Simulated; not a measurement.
# Light absorbed by a sheet of AuI

A sheet of AuI, a = 4.218 Å in the plane. Its cell was built from a single layer of AgI, with all Ag replaced by Au. The run used PBEsol, from independent transitions between the bands, on a mesh of 12 × 12 × 1 k-points, with Gaussian lines of 0.08 eV full width, widened afterwards by a Gaussian of 0.20 eV. The curve is for a free sheet in a vacuum, with light falling on it at a right angle.

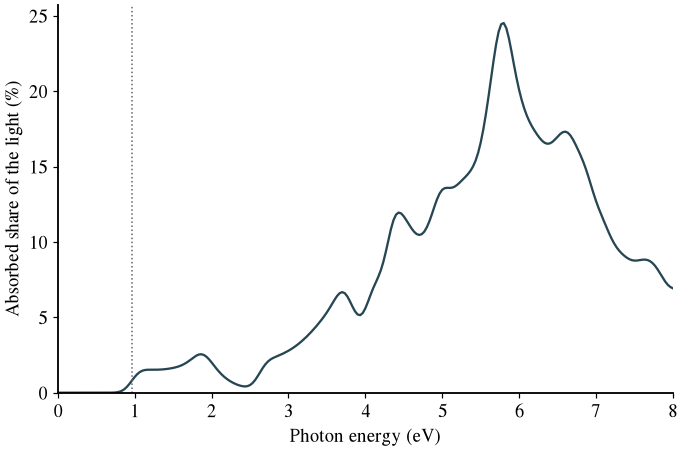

The dotted line marks the smallest vertical gap on the mesh, 0.96 eV. In the range drawn absorption is strongest at 5.8 eV, where the sheet takes up 24.5 % of the light. The first maximum lies at 1.9 eV with 2.6 %.

The attraction between electron and hole, which binds excitons especially strongly in sheets, is left out. Local fields are left out too. PBEsol as a rule gives too small a gap, while the missing spin–orbit coupling, sizeable for Au and I, as a rule widens it. Whether the sheet is stable in this form isn't tested.

Values given without a source come from calculations.

Run time: 42 s on 4 threads of Intel Xeon Platinum 8488C (Sapphire Rapids), shared host (SCF and optical response, PBEsol, AuI, 4 atoms, k-mesh 6×6×1, cutoff 420 eV, dense mesh 12×12×1).
